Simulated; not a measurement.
# From density of states to photoemission: 1T-VS₂ bilayer

1T-VS₂ bilayer, a = 3.084 Å in the plane. A PBEsol calculation by the program (a plane-wave cutoff of 420 eV and 18 × 18 × 1 k-points). Each shell's density of states is weighted with its atomic cross section and its angular factor (unpolarised light, analyser at 90°) and broadened (Gaussian of 0.35 eV, Lorentzian of 0.05 eV). Atoms further below the surface count less.

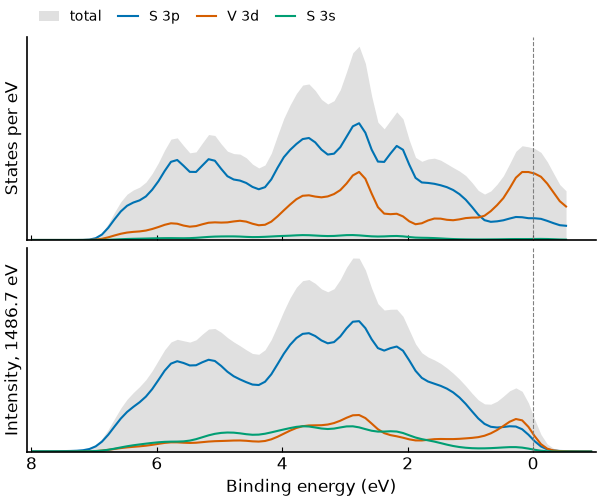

Of the filled states in the plot 30 % are V 3d, but they give 16 % of the intensity that these states yield at 1486.7 eV, since their cross section per electron is small. In the plot the spectrum peaks at 0.3 eV (V 3d, 52 %), 2.9 eV (S 3p, 67 %), 3.6 eV (S 3p, 69 %) and 5.1 eV (S 3p, 74 %). Another strong line lies outside the plot: S 3s at 12.5 eV.

Kohn–Sham levels stand in for ionisation energies here, which is an approximation.

Run time: 72 s on 4 threads of Arm Neoverse V2, shared host (SCF, states at listed k-points, fields at the nuclei and DOS, PBEsol, spin-polarised, VS2, 6 atoms, k-mesh 18×18×1, cutoff 420 eV).
